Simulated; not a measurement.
# Starting-point dependence of the GW gap of InS (Pnnm), part 2 of 2

How much of the starting functional survives in the G0W0 gap of InS (Pnnm)?

G0W0 on several functionals, plane waves, PAW. Known limits of the many-body steps: not at the basis limit; no spin-orbit coupling; coarse k mesh.

So far. Step 2 (G0W0 on LDA): The gap on the mesh goes from 1.03 eV to 1.68 eV, a correction of +0.65 eV, though a band edge has moved to another state.

The database entry behind the starting cell differs from later determinations by our own check (old, unrefined inner coordinates), so it need not match the best structure at ambient conditions.

In doubt: masses and optical values from hybrid runs of this build are listed as unsure (steps 3, 4), which bears on the screening that GW takes from such a start.

## (3) G0W0 on HSE06

The same correction from a different start measures what one shot leaves open.

This step: G0W0 on HSE06, plane waves, PAW.

File input.yaml:

```yaml
crystal:
  lattice:
    - [4.443, 0.0, 0.0]
    - [0.0, 10.642, 0.0]
    - [0.0, 0.0, 3.94]
  atoms:
    - { symbol: In, position: [0.125, 0.121, 0.0] }
    - { symbol: In, position: [0.875, 0.879, 0.0] }
    - { symbol: In, position: [0.625, 0.379, 0.5] }
    - { symbol: In, position: [0.375, 0.621, 0.5] }
    - { symbol: S, position: [0.995, 0.355, 0.0] }
    - { symbol: S, position: [0.005, 0.645, 0.0] }
    - { symbol: S, position: [0.495, 0.145, 0.5] }
    - { symbol: S, position: [0.505, 0.855, 0.5] }
kpoints:
  mp_grid: { grid: [4, 2, 4] }
hamiltonian:
  xc: hse06
scf:
  occupations: { method: fixed }
gw:
  n_empty_bands: 1021
  ecut_chi: 180.0
  qp_bands: [v2, c2]
  qp_kpoints: band_edges
  screening: { model: contour_deformation }
```

Command:

```bash
> dft run input.yaml --threads 3 --pin off --max-ram 92160MiB --backend cuda --events-out ev --progress --plain --runs-dir out --devices 1 --max-vram 13GiB  # rebuilt from the run's record
```

Numbers of over 12 decimals in the logs are rounded to 6 here.

What it wrote:

```text
GPUs: using 1 of 1 available (devices: 1).
[...]
davidson cushion auto → on  (no smearing: the cushion is to keep the highest requested band from converging to the state above it; pin scf.eigensolver.cushion to override)
[...]
GPU FFT provider: cuFFT
GPU libraries: cuBLAS 13.8.2, cuFFT 12.4.0, cuSOLVER 12.3.4
Crystal: 8 atoms, lattice volume = 186.293 Å³
Basis set: ecut = 420 eV, 3645 PW (Γ)
Bands: 46, of which v1, the nominal top of the filled ones, is band 38 counted from 1 (37 counted from 0)
Symmetry: 8 space group operations
[...]
k-points: 18 of 32
[...]
GPU buffer pool allocated for 58320 grid points (all kernels)
[...]
SCF iter   1: F=—  HF=-26003.557952 eV  |F-HF|=—  |Δ(HF+E_count)|=         —  Δρ=2.80e-3  dr2=3.54e-2  ethr=1.77e-3  ⟨swp⟩=8.3  Hψ=4101  notcnv=0
[...]
SCF iter   4: F=-26003.552934 eV  HF=-26003.552947 eV  |F-HF|=1.36e-5  |Δ(HF+E_count)|=   2.90e-4  Δρ=1.14e-4  dr2=3.38e-5  ethr=2.95e-7  ⟨swp⟩=3.0  Hψ=2340  notcnv=0
SCF 1 stopped early in 4 iterations: F = -26003.552934 eV  dr2 = 3.38e-5
[...]
GPU FFT provider: cuFFT
GPU libraries: cuBLAS 13.8.2, cuFFT 12.4.0, cuSOLVER 12.3.4
[...]
GPU buffer pool allocated for 58320 grid points (all kernels)
[...]
Free energy (F): -26021.706768 eV
Frozen-core exchange: fock
[...]
Internal energy: -26021.706768 eV  (E = F + TS)
E sigma→0 (E₀):  -26021.706768 eV
Fermi energy:    7.222881 eV
[...]
--- Band table (eV; the first three rows and the last of 18) ---
  k-point 0: bands = [... 34 lower, 5.2727, 5.8070, 5.9292, 6.3962, 9.3276, 10.4810, 11.2500]
  k-point 1: bands = [... 34 lower, 5.6339, 5.8655, 6.1706, 6.3122, 10.4624, 10.6065, 10.7521]
  k-point 2: bands = [... 34 lower, 6.0418, 6.0418, 6.4719, 6.4719, 9.9512, 9.9512, 11.0579]
  k-point 17: bands = [... 34 lower, 4.2975, 4.2975, 6.2047, 6.2047, 9.1166, 9.1166, 12.1595]
  guard bands above this table: 5 of the run's 46 bands. The solve was not asked for them (output.publish_guard_bands: true or output.eigenvalues: true publishes all)
[...]
0    37      5.9292   -18.4518     1.9212   -16.2824  0.7625     5.6801     5.6810  root
     0    38      6.3962   -16.4140     1.1265   -14.9819  0.7751     6.0894     6.0906  root
     0    39      9.3276   -10.8904    -3.5574   -14.3276  0.7977     9.2076     9.2074  root
     0    40     10.4810   -11.1272    -3.7993   -14.8483  0.7769    10.4030    10.4029  root
     2    37      6.4719   -15.4485     0.9548   -14.0804  0.7885     6.0566     6.0586  root
     2    38      6.4719   -15.4485     0.9548   -14.0804  0.7885     6.0566     6.0586  root
     2    39      9.9512    -7.4214    -3.6559   -10.9186  0.8069     9.7928     9.7925  root
     2    40      9.9512    -7.4214    -3.6559   -10.9186  0.8069     9.7928     9.7925  root
[...]
17    37      6.2047   -16.7714     1.4923   -14.9550  0.7731     5.8792     5.8806  root
    17    38      6.2047   -16.7714     1.4923   -14.9550  0.7731     5.8792     5.8806  root
    17    39      9.1166    -9.8558    -3.6944   -13.4594  0.8010     9.0260     9.0259  root
    17    40      9.1166    -9.8558    -3.6944   -13.4594  0.8010     9.0260     9.0259  root
```

Wall time 4.4 min (1 × NVIDIA H100 80GB HBM3 (shared by 6 runs) with 3 threads of AMD EPYC 7R13 (Zen 3), shared host); peak memory 5.4 GiB; 5.7 min of CPU time.

Numbers from this step:

```
bands summed                                 : 1059
RPA ε∞ on this mesh (eigenvalues)            : 6.485, 6.686, 9.681
plane waves in the screening matrix          : 1043
q-points in the mesh                         : 32
G0W0 gap on the mesh                         : 2.105 eV
k of the valence top                         : -0.5, -0.5, 0
k of the conduction bottom                   : 0, -0.5, 0
starting gap on the mesh                     : 1.845 eV
Z at the valence top                         : 0.7829
Z at the conduction bottom                   : 0.7961
least direct G0W0 gap on the computed points : 2.930 eV
```

Against the run with 4×2×4 mesh, 1021 empty bands, screening to 180 eV on LDA, the gap moves by +0.43 eV, while the start moved by +0.82 eV.

## (4) G0W0 on PBE0

This step: G0W0 on PBE0, plane waves, PAW.

input.yaml, as its differences from that of step 3:

```diff
@@ -17,3 +17,3 @@
 hamiltonian:
-  xc: hse06
+  xc: pbe0
 scf:
```

What it wrote:

```text
GPUs: using 1 of 1 available (devices: 1).
[...]
GPU FFT provider: cuFFT
GPU libraries: cuBLAS 13.8.2, cuFFT 12.4.0, cuSOLVER 12.3.4
Crystal: 8 atoms, lattice volume = 186.293 Å³
Basis set: ecut = 420 eV, 3645 PW (Γ)
Bands: 46, of which v1, the nominal top of the filled ones, is band 38 counted from 1 (37 counted from 0)
Symmetry: 8 space group operations
[...]
k-points: 18 of 32
[...]
2    39     10.2626    -7.3795    -3.5814   -10.5780  0.8201     9.8811     9.8798  root
     2    40     10.2626    -7.3795    -3.5814   -10.5780  0.8201     9.8811     9.8798  root
[...]
17    37      5.8503   -16.7869     1.4008   -15.3108  0.7893     5.7750     5.7751  root
    17    38      5.8503   -16.7869     1.4008   -15.3108  0.7893     5.7750     5.7751  root
    17    39      9.4341    -9.8242    -3.6356   -13.1297  0.8148     9.1048     9.1040  root
    17    40      9.4341    -9.8242    -3.6356   -13.1297  0.8148     9.1048     9.1040  root
[key lines of the parts left out:]
Free energy (F): -26019.673985 eV
Fermi energy:    6.882027 eV
```

It took 4.8 min on 1 × NVIDIA H100 80GB HBM3 (shared by 6 runs) with 3 threads; peak memory 5.1 GiB; 6.3 min of CPU time.

This step gave:

```
bands summed                                 : 1059
RPA ε∞ on this mesh (eigenvalues)            : 5.797, 5.988, 8.238
plane waves in the screening matrix          : 1043
G0W0 gap on the mesh                         : 2.262 eV
k of the valence top                         : -0.5, -0.5, 0
k of the conduction bottom                   : 0, -0.5, 0
starting gap on the mesh                     : 2.485 eV
least direct G0W0 gap on the computed points : 3.104 eV
```

Against the run with 4×2×4 mesh, 1021 empty bands, screening to 180 eV on HSE06, the gap moves by +0.16 eV, while the start moved by +0.64 eV.

## (5) The starts together

All on the 4×2×4 mesh with 1021 empty bands and screening to 180 eV. Times are wall times on 1 × NVIDIA H100 80GB HBM3 (shared by 6 runs) with 3 threads of AMD EPYC 7R13 (Zen 3), shared host, good to a factor of about two.

```csv
start,starting gap (eV),shift (eV),G0W0 gap (eV),RPA ε∞ (harmonic mean),"Z (valence, conduction)",time
LDA,1.03,+0.65,1.68,10.75,"0.75, 0.76",59 s
HSE06,1.84,+0.26,2.11,7.37,"0.78, 0.80",4.4 min
PBE0,2.48,−0.22,2.26,6.51,"0.80, 0.81",4.8 min
```

How the two edges are built up, in eV (the quasiparticle level is the starting level plus Σx plus Σc less Vxc):

```csv
run,edge,start,Σx,Σc,Vxc,Z,QP
LDA,valence top,7.33,-16.80,0.98,-15.43,0.75,6.94
LDA,conduction bottom,8.41,-11.49,-3.31,-15.00,0.76,8.62
HSE06,valence top,7.22,-16.76,1.00,-15.41,0.78,6.87
HSE06,conduction bottom,9.07,-10.53,-3.44,-13.89,0.80,8.98
PBE0,valence top,6.88,-16.79,0.94,-15.76,0.80,6.78
PBE0,conduction bottom,9.37,-10.46,-3.41,-13.55,0.81,9.05
```

For a hybrid start, Vxc holds its share of exact exchange. Where G0W0 reorders the edges (LDA), the two states listed lie further apart at the start than the starting gap.

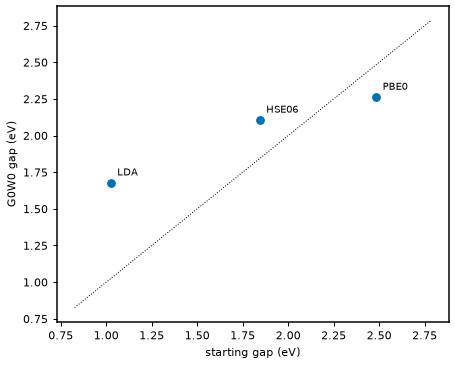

G0W0 gap against starting gap; on the dotted line the correction would vanish.

## (6) Outcome

```yaml
g0w0_lda: 1.68 eV (start 1.03 eV)
g0w0_hse06: 2.11 eV (start 1.84 eV)
g0w0_pbe0: 2.26 eV (start 2.48 eV)
known_limits: not at the basis limit; no spin-orbit coupling; coarse k mesh
```

The starting gaps span 1.46 eV and the G0W0 gaps 0.58 eV. Between LDA and PBE0, 0.58 eV of the 1.46 eV survives, 40 %. PBE0 screens less than LDA (ε∞ 6.51 against 10.75). Of the 0.58 eV by which its G0W0 gap is higher, the correlation part gives −0.06 eV, and exchange with the one-particle terms, which follow the orbitals, +0.64 eV. On PBE0 the correction is negative: that start lies above its own G0W0 value. The smallest correction, −0.22 eV, is on PBE0, the start nearest to reproducing itself, though another is as near within the errors. Bands and cutoff are finite, so the gap is not at the basis limit. The miss can reach some tenths of an eV and take either sign; the mesh is an error of its own. The 4×2×4 mesh is coarse for this cell (its supercell is 16 Å along the shortest edge). The RPA ε∞ on it, from the LDA start, is 9.07, 9.35 and 16.19; such meshes misread the long-range screening, most where the gap is narrow. The program warns that the mesh is coarse for exact exchange, which bears on the hybrid start's gap. The many-body steps are scalar-relativistic: spin-orbit coupling is not in them.

[Paths, hosts, dates, memory and timing lines, banners, echoed tables and standing remarks are left out of the program output.]

[Logs are printed without paths, hosts, clocks, repeated set-up lines and the standing remarks that a program may print on its own settings, such as how far it seeks lower states.]

[Runs of the session that timed out or met a known fault of the program may be left out.]

[Cells called generated may have been cut or substituted from an entry of the Crystallography Open Database or the Materials Project.]

[Hosts, paths, dates, database ids (printed as entryN), source tags and the programs' standing remarks are cut or masked in the printed files.]
